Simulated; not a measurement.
# Magnetic order in a calculation of GdSn₃

GdSn₃ (space group Amm2, No. 38). Collinear spins, PBEsol+U. Red arrows stand for moments up, blue ones for moments down; the arrows' direction in space is only a way to draw them. Other atoms are drawn small. Thin lines mark a cell that repeats in the calculation.

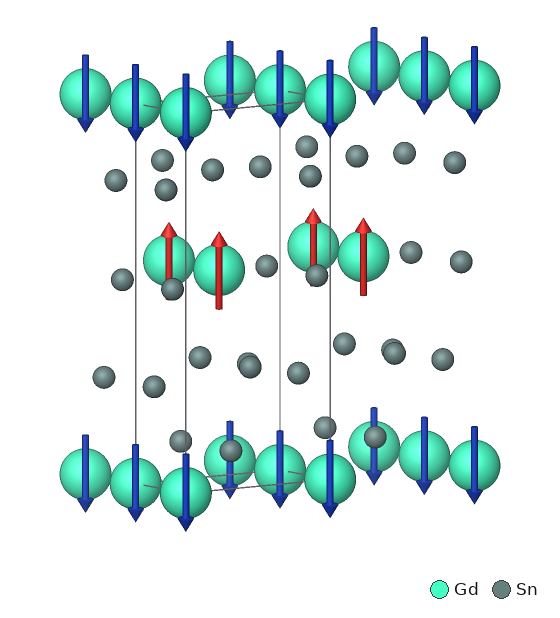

The Gd atoms carry 7.10 μB each, as the program attributes them to the atoms. Counted once each, as many moments point up as down, so the order is antiferromagnetic; the picture shows some atoms more than once. Seen from any one Gd atom, both Gd at 4.36 Å are parallel; both Gd at 4.40 Å are parallel; both Gd at 5.42 Å are antiparallel. One run doesn't tell whether another order has a lower energy.

Cost of the run (SCF, PBEsol+U, spin-polarised, GdSn3, 8 atoms, k-mesh 10×10×10, cutoff 420 eV): 3.7 min of wall time on 4 threads of Intel Xeon Platinum 8124M at 3.00GHz (Skylake/Cascade Lake), shared host.
